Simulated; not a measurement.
System: Ba, space group Im-3m (No. 229).

Starting cell:
```yaml
crystal:
  lattice:
    - [-2.50000, 2.50000, 2.50000]
    - [2.50000, -2.50000, 2.50000]
    - [2.50000, 2.50000, -2.50000]
  atoms:
    - { symbol: Ba, position: [0.00000, 0.00000, 0.00000] }
```

Computed with an electronic-structure code: biaxial strain in the xy plane and strain along z of a crystal, fractional coordinates fixed, by plane-wave density functional theory with PAW datasets, free energies less that of the undisturbed cell, pressure positive in compression. Level: PBEsol, no spin polarisation.

| setting | value |
| --- | --- |
| wave cutoff | 420 eV |
| k mesh | 14×14×14 |
| occupations | Gaussian |
| smearing width | 0.15 eV |
| k shift | (0, 0, 0) (mesh steps) |
| start | as given |

What does the calculation give for the map of the energy change and pressure over strain zz and strain xx = yy? The grid: strain zz −0.03, −0.015, 0, 0.015, 0.03 ; strain xx = yy −0.03, −0.015, 0, 0.015, 0.03.

At the origin a neighbouring grid point lies 7.37 meV/atom lower, so the given structure isn't at the minimum of this landscape. The energy change is least, −8.43 meV/atom, at strain zz of −0.015 and strain xx = yy of −0.03, and largest, 32.78 meV/atom, at strain zz of 0.03 and strain xx = yy of 0.03. Near the origin the softest direction lies along strain zz, turned by about 24° so that strain xx = yy takes the opposite sign; the curvature across the valley is 8.8 times that along it. The pressure is least, −1.18 GPa, at strain zz of 0.03 and strain xx = yy of 0.03, and largest, 0.18 GPa, at strain zz of −0.03 and strain xx = yy of −0.03.

Energy change (meV/atom); rows strain xx = yy, columns strain zz:
|  | −0.03 | −0.015 | 0 | 0.015 | 0.03 |
| --- | --- | --- | --- | --- | --- |
| −0.03 | −8.01 | −8.43 | −7.81 | −6.27 | −3.90 |
| −0.015 | −8.21 | −7.37 | −5.51 | −2.73 | 0.87 |
| 0 | −5.07 | −3.04 | 0.00 | 3.95 | 8.72 |
| 0.015 | 1.14 | 4.31 | 8.48 | 13.55 | 19.43 |
| 0.03 | 10.23 | 14.47 | 19.71 | 25.85 | 32.78 |

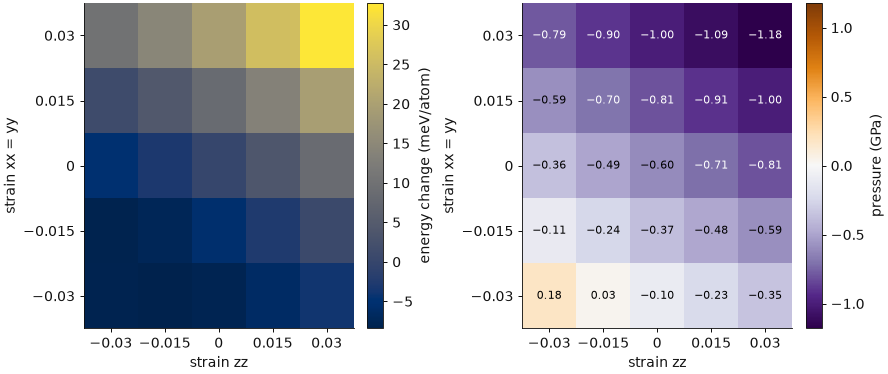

Caveats: reference crystal is not relaxed.

Timing: 24 of the runs behind this (PBEsol single point) took 2.6 to 8 s of wall time each (median 6.1 s), on one thread of Arm Neoverse V2. Launch command: `dft run input.yaml --threads 1 --pin off --max-ram 2560MiB --backend cpu --events-out ev --progress --plain --runs-dir out`. The hosts were shared, so the times are rough. The program was a development build.
